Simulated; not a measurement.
# The antisite Ca_Cs in CsCaF3 (Pm-3m) at charge +1, part 2 of 2

Aim: the structure, spin and electronic states of Ca_Cs in CsCaF3 (Pm-3m) with charge +1. The model is a cell of 60 host atoms with 1 Cs taken out and 1 Ca put in.

Plane-wave PAW DFT, PBEsol and r2SCAN; relaxation and single points of a defect supercell at fixed charge in a uniform background.

So far: The starting structure; Relaxing the atoms, PBEsol.

### Step 3. Single point on the relaxed structure

Level of this step: plane-wave PAW DFT, PBEsol; single point of a charged defect supercell on the structure relaxed with PBEsol.

The relaxed structure is kept and the sampling changed to a 2×2×2 shifted mesh. This run also reports how far each state near the gap is spread.

The sampling is now a 2×2×2 shifted mesh.

qp1.point/input.yaml

```yaml
crystal:
  checkpoint: "../qp1.relax.run"
  host: checkpoint
total_charge: 1
basis:
  ecutwfc: 420
  xc_grid: 2
hamiltonian:
  xc: pbesol
kpoints:
  mp_grid: { grid: [2, 2, 2], shift: [0.5, 0.5, 0.5] }
scf:
  occupations: { method: fermi_dirac, width: 0.01 }
  max_iter: 100
output:
  forces: true
  eigenvalues: true
  charged_corrections:
    epsilon: 2.41
    static_epsilon: 9.75
    defect_position: [0.666667, 0.666667, 0.5]
  eigenstates: { localisation: true }
  populations: true
  band_densities: [{ bands: [v1, v1] }, { bands: [c1, c1] }]
  write_density: true
  write_potential: true
  volumetric_format: npy
  elf: true
checkpoint:
  read: "../qp1.relax.run"
  write: "../qp1.point.run"
  compress: false
  write_wavefunctions: false
  write_every: 100000
```

Launch:

```sh
$ dft run input.yaml --threads 4 --pin off --max-ram 7536MiB --backend cpu --events-out ev --progress --plain --runs-dir out
```

Numbers of over 12 decimals in the logs are rounded to 6 here.

Output:

```text
[...]
crystal.checkpoint: the structure is that of <dir>, a `relax` run, at its step 10: its result, under pbesol at a charge of 1 e; 60 atoms read, 0 with a starting moment; crystal.structure_sha256 for this input is
[...]
Crystal: 60 atoms, lattice volume = 1088.937 Å³
Basis set: ecut = 420 eV, 21293 PW (Γ), exchange–correlation on 144×180×128 points (8 copies of the dense FFT grid, shifted against one another)
Bands: 300, of which v1, the nominal top of the filled ones, is band 240 counted from 1 (239 counted from 0)
Symmetry: 1 space group operations
[...]
k-points: 4 of 8 (time reversal used)
[...]
Stability of the state it starts from, as read at its close in the unpolarized treatment: not read negative (Ritz values of 1 − χ₀K, real part plus size of imaginary part, from 1.0 to 1.1, by its mixing steps under no symmetry)
[...]
iter 1 solved again at ethr=1.00e-7 eV; its pass at ethr=3.10e-3 eV (dr2=4.82e-4 eV) is discarded
[...]
SCF iter   4: F=-113694.161782 eV  HF=-113694.161781 eV  |F-HF|=2.48e-8  |Δ(HF+E_count)|=   2.32e-7  Δρ=3.69e-6  dr2=5.77e-8  ethr=2.08e-11  ⟨swp⟩=9.8  Hψ=7745  notcnv=0
SCF 1 converged in 4 iterations: F = -113694.161782 eV  dr2 = 5.77e-8
[...]
SCF converged after 4 iterations
Free energy (F): -113694.161782 eV
[...]
Internal energy: -113694.161782 eV  (E = F + TS)
E sigma→0 (E₀):  -113694.161782 eV
Fermi energy:    6.225473 eV
[...]
--- Forces (eV/Å), atoms counted from 1 ---
  atom   1  Cs    -0.00037719    -0.00119773    -0.00047275
  atom   2  Cs    -0.00168907     0.00273859    -0.00122031
  [... 27 atoms left out ...]
  atom  30  F      0.00087942    -0.00348332    -0.00079766
  [... 7 atoms left out ...]
  atom  38  F      0.00053373    -0.00018862    -0.00078652
  atom  39  F     -0.00265330    -0.00083587    -0.00104908
  [... 2 atoms left out ...]
  atom  42  F      0.00269478     0.00043198     0.00124880
  [... 5 atoms left out ...]
  atom  48  Ca     0.00365198     0.00059704    -0.00386398
  [... 4 atoms left out ...]
  atom  53  F      0.00086738    -0.00331353     0.00048382
  atom  54  F     -0.00143529     0.00376940    -0.00112969
  [... 2 atoms left out ...]
  atom  57  F     -0.00519111     0.00199950     0.00070056
  atom  58  F      0.00171060     0.00194177     0.00039810
  atom  59  F      0.00043554     0.00002541    -0.00029824
  [... 1 atom left out ...]
  max |Σ_I F_I| component: 1.26e-4 eV/Å
--- Charged-cell corrections in eV (Makov–Payne, q = +1.000 e, ε = 2.410 of the electrons, 9.750 with the ions) ---
[...]
E_corr1          = +0.806253  (monopole, q²α_M/2εL)
  F Makov-Payne    = n/a  (the rows are of the electrons' constant alone; dft place-levels tells what screens the charge)
[...]
--- Band table (eV) ---
[...]
[... further k-points left out ...]
--- Löwdin populations: 60 sites ---
  site symbol       q [e]
     0     Cs      8.1071
     1     Cs      8.1074
  [... 27 atoms left out ...]
    29      F      7.7585
  [... 7 atoms left out ...]
    37      F      7.7598
    38      F      7.7597
  [... 2 atoms left out ...]
    41      F      7.7554
  [... 5 atoms left out ...]
    47     Ca      8.2382
  [... 4 atoms left out ...]
    52      F      7.7659
    53      F      7.7662
  [... 2 atoms left out ...]
    56      F      7.7595
    57      F      7.7584
    58      F      7.7670
  [... 1 atom left out ...]
  spilling = 0.008313 (of n_electrons = 480.000000)
--- Band densities, each state counted as filled ---
  window                                       electrons  max residual (eV)  cut levels
  bands: [v1, v1]                               2.000000            7.2e-10           0
  bands: [c1, c1]                               2.000000             2.3e-4           0
```

It took 90 s on 4 threads of Arm Neoverse V2, shared host; peak memory 5.2 GiB.

Under PBEsol at a 2×2×2 shifted mesh the largest force component on this structure is 0.01 eV/Å.

From eigenstates.tsv, first k-point; energies on the run's zero. The participation number counts the atoms that a state is spread over, of 60; bands count from 0.

```
spin  band  energy (eV)  occupation  participation  largest share on  share
both   234        2.585        2.00           15.3               F59   0.17
both   235        2.595        2.00           15.0               F41   0.18
both   236        2.608        2.00           22.2               F41   0.09
both   237        2.639        2.00           17.1               F23   0.12
both   238        2.645        2.00           16.7               F23   0.10
both   239        2.670        2.00           11.5               F56   0.14
both   240        9.875        0.00           14.8              Ca48   0.22
both   241       10.379        0.00           25.2              Ca48   0.15
both   242       10.572        0.00           13.9              Ca48   0.23
both   243       10.678        0.00            5.1              Ca48   0.43
both   244       10.774        0.00            6.2              Ca48   0.38
```

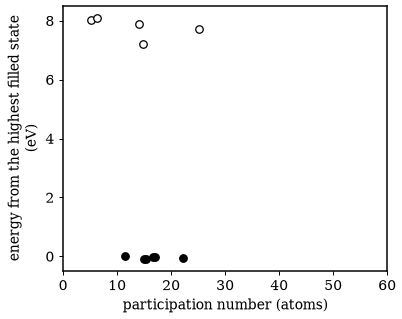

States next to the filling edge at the first k-point: energy against spread. Filled marks are occupied, open marks empty.

Under PBEsol at the first k-point of a 2×2×2 shifted mesh, the highest filled state is spread over 12 of 60 atoms, and the lowest empty one, 7.21 eV above it, is spread over 15 of 60 atoms.

Löwdin populations of the atoms near the centre, and their excess over far atoms of the same element, which can also hold differences between inequivalent host sites (the log counts sites from 0):

```
atom  distance from the centre (Å)  electrons  excess
Ca48                          0.89      8.238  -0.021
 F39                          2.50      7.760  -0.006
 F38                          2.51      7.760  -0.006
 F57                          2.56      7.759  -0.006
 F30                          2.87      7.759  -0.007
 F58                          2.88      7.758  -0.007
 F42                          3.09      7.755  -0.010
 F54                          3.20      7.766   0.001
```

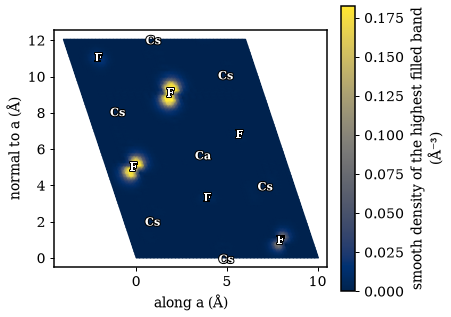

Smooth density of the highest filled band in the ab plane at fractional z = 0.500, through the centre, with atoms of Cs and F and Ca within 0.45 Å of it.

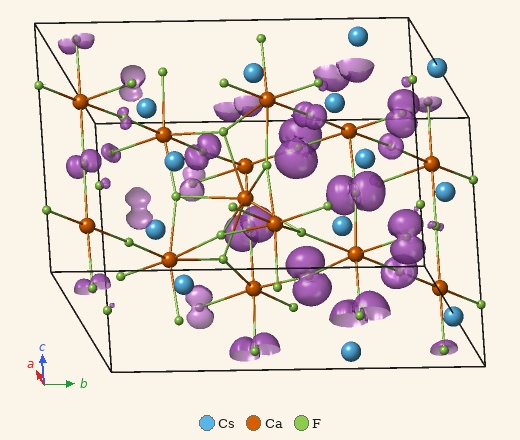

Surface of smooth density of the highest filled band = 0.017 Å⁻³, which holds about 70 % of the integral of its size.

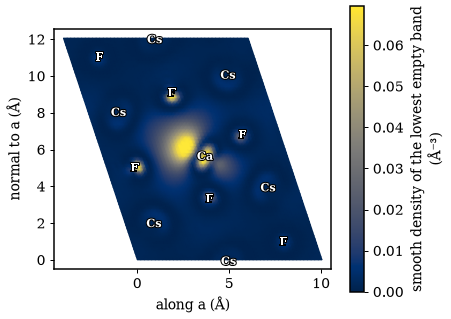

Smooth density of the lowest empty band in the ab plane at fractional z = 0.500, through the centre, with atoms of Cs and F and Ca within 0.45 Å of it.

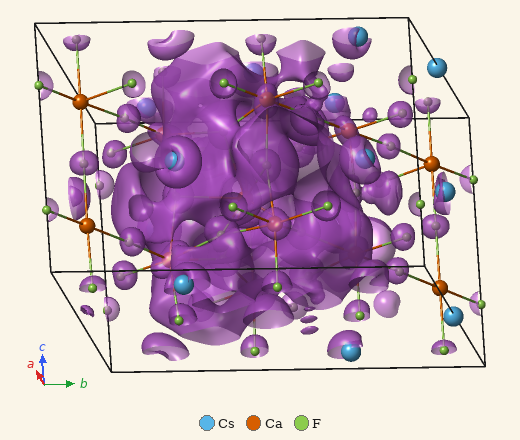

Surface of smooth density of the lowest empty band = 0.0018 Å⁻³, which holds about 70 % of the integral of its size.

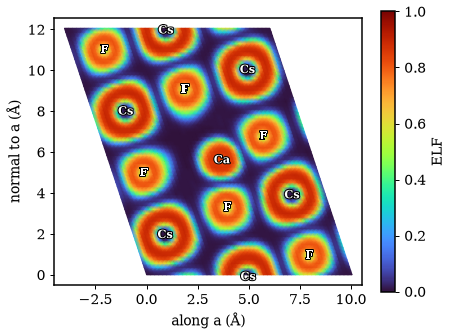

ELF in the ab plane at fractional z = 0.500, through the centre, with atoms of Cs and F and Ca within 0.45 Å of it. It is the smooth field of the valence electrons, not physical close to the nuclei.

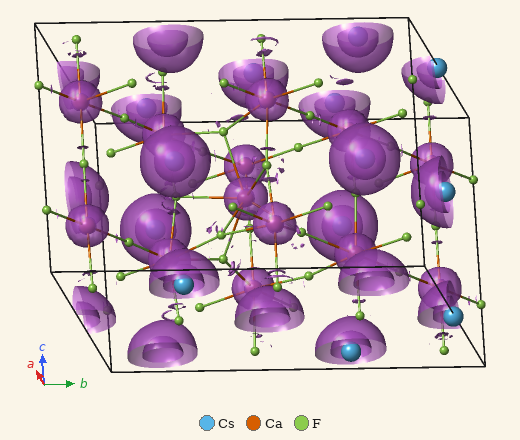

Surface of ELF = 0.82.

### Step 4. Single point on the relaxed structure, r2SCAN

r2SCAN on the same structure is run to see how far the result rests on the functional, though not on the errors that semilocal functionals share; the sampling changes too, to one point at (¼, ¼, ¼), so differences hold both changes.

The sampling is now one point at (¼, ¼, ¼).

qp1.r2scan/input.yaml

```yaml
crystal:
  checkpoint: "../qp1.relax.run"
  host: checkpoint
total_charge: 1
basis:
  ecutwfc: 500
  xc_grid: 2
hamiltonian:
  xc: r2scan
kpoints:
  mp_grid: { grid: [1, 1, 1], shift: [0.25, 0.25, 0.25] }
scf:
  occupations: { method: fermi_dirac, width: 0.01 }
  max_iter: 100
output:
  forces: true
  eigenvalues: true
  charged_corrections:
    epsilon: 2.41
    static_epsilon: 9.75
    defect_position: [0.666667, 0.666667, 0.5]
checkpoint:
  write: "../qp1.r2scan.run"
  compress: false
  write_wavefunctions: false
  write_every: 100000
```

Output:

```text
[...]
Crystal: 60 atoms, lattice volume = 1088.937 Å³
Basis set: ecut = 500 eV, 27587 PW (Γ), exchange–correlation on 150×192×144 points (8 copies of the dense FFT grid, shifted against one another)
Bands: 300, of which v1, the nominal top of the filled ones, is band 240 counted from 1 (239 counted from 0)
Symmetry: 1 space group operations
[...]
k-points: 1
[...]
SCF iter   1: F=—  HF=-115504.711183 eV  |F-HF|=—  |Δ(HF+E_count)|=         —  Δρ=1.20e-2  dr2=1.44e0  dr2_τ=1.26e0  ethr=1.77e-3  ⟨swp⟩=9.0  Hψ=1471  notcnv=0  defer=44
[...]
SCF iter   3: F=—  HF=-115505.821999 eV  |F-HF|=—  |Δ(HF+E_count)|=   2.52e-3  Δρ=1.88e-3  dr2=2.44e-2  dr2_τ=2.81e-3  ethr=1.63e-5  ⟨swp⟩=4.0  Hψ=484  notcnv=0  defer=31
[...]
Fermi energy:    6.231730 eV
[...]
--- Forces (eV/Å), atoms counted from 1 ---
  atom   1  Cs     0.02138904    -0.03215450     0.02814934
  atom   2  Cs     0.01999945     0.03700459     0.03059040
  [... 27 atoms left out ...]
  atom  30  F      0.02155215    -0.03998807     0.01087569
  [... 7 atoms left out ...]
  atom  38  F     -0.01905484    -0.01958120    -0.01031304
  atom  39  F     -0.02744652     0.02014146    -0.01393342
  [... 2 atoms left out ...]
  atom  42  F      0.03407734     0.00117763    -0.06099069
  [... 5 atoms left out ...]
  atom  48  Ca    -0.14388259    -0.00060810     0.08472215
  [... 4 atoms left out ...]
  atom  53  F     -0.00467174     0.02022424    -0.01824718
  atom  54  F     -0.00652678    -0.02129414    -0.01870384
  [... 2 atoms left out ...]
  atom  57  F      0.01446059     0.00251121     0.03478244
  atom  58  F      0.02013606     0.03829501     0.01158498
  atom  59  F      0.03164325     0.02523831     0.00432299
  [... 1 atom left out ...]
  max |Σ_I F_I| component: 2.42e-2 eV/Å
[...]
E_corr1          = +0.806253  (monopole, q²α_M/2εL)
[...]
--- Band table (eV) ---
[...]
[key lines of the parts left out:]
SCF converged after 8 iterations
Free energy (F): -115505.817582 eV
```

Elapsed: 35 s, on 4 threads; peak memory 2.6 GiB.

Under r2SCAN at one point at (¼, ¼, ¼) the largest force component on this structure is 0.14 eV/Å, so it isn't at rest in these settings. Filled and empty levels lie 7.98 eV apart, against 7.21 eV under PBEsol at the same k-points.

From the caveats of place-levels on the PBEsol run of this state at a 2×2×2 shifted mesh, each cut to its opening words:

- charge +1: it parts from the run at its places by a charge that spreads by about 2.1 Å along one vector (1.6 Å or more is wide), by its potential at epsilon 2.41, taken [...]
- charge +1: the far atoms show a dipole or second moment of the defect's charge, for which the correction takes or leaves out 0.054 eV: further moments aren't read, and [...]
- charge +1: its displacements don't fall off away from the defect: farther atoms stand 0.07 Å off the host's places

### Step 5. Results

| Item | Value |
| --- | --- |
| charge | +1 |
| total moment | none, the run has no spin polarisation |
| energy gained in the first finished relaxation of this state as set up | 2.59 eV, from the randomly displaced start |
| largest displacement from the ideal sites (PBEsol) | 0.90 Å |
| neighbours of Ca48 (PBEsol) | F 2.26, F 2.35, F 2.36, F 2.37, F 2.39, F 2.40 Å |
| move of Ca48 off its site | 0.90 Å |
| highest filled state at the first k-point | spread over 12 of 60 atoms |
| lowest empty state at the first k-point | 7.21 eV above it, spread over 15 of 60 atoms |

What this shows: At charge +1 the cell relaxes by 2.59 eV from its start (a figure that depends in part on that start) in its first finished relaxation; after the last one (PBEsol) atoms stand up to 0.90 Å from the ideal sites; at the first k-point the highest filled state is spread over 12 of 60 atoms and the lowest empty one lies 7.21 eV above it. place-levels (PBEsol) holds charge +1 at 0 μB, and puts (+1/0) at 6.48 eV above the valence top, with a gap of 7.10 eV. The energy fell by 2.585 eV from the randomly displaced start; against the sites as typed, Ca48 ends farthest off, by 0.90 Å, once the mean shift is taken out. Ca48 ends 0.89 Å from where it was put, so the defect's name tells the start alone. Against a neutral run at the same places, place-levels reads the difference in charge as wide (2.05 Å where it is widest against the cell, wide from 1.56 Å); the carrier so read can be that of either run. Keep in mind: the images are only 9.0 Å apart; PBEsol makes the gap too small and tends to spread out bound carriers; spin–orbit coupling, which can matter with heavy atoms, is left out.

[Logs are printed without paths, hosts, clocks, repeated set-up lines and the standing remarks that a program may print on its own settings, such as how far it seeks lower states.]

[Hosts, paths, dates, database ids (printed as entryN), source tags and the programs' standing remarks are cut or masked in the printed files.]

[A defect's name tells the site on which it was built; relaxed atoms can leave that site.]

[For some hosts the program warned that the k-mesh of the response run may be too coarse for force constants and the static dielectric constant; such warnings are not shown here.]
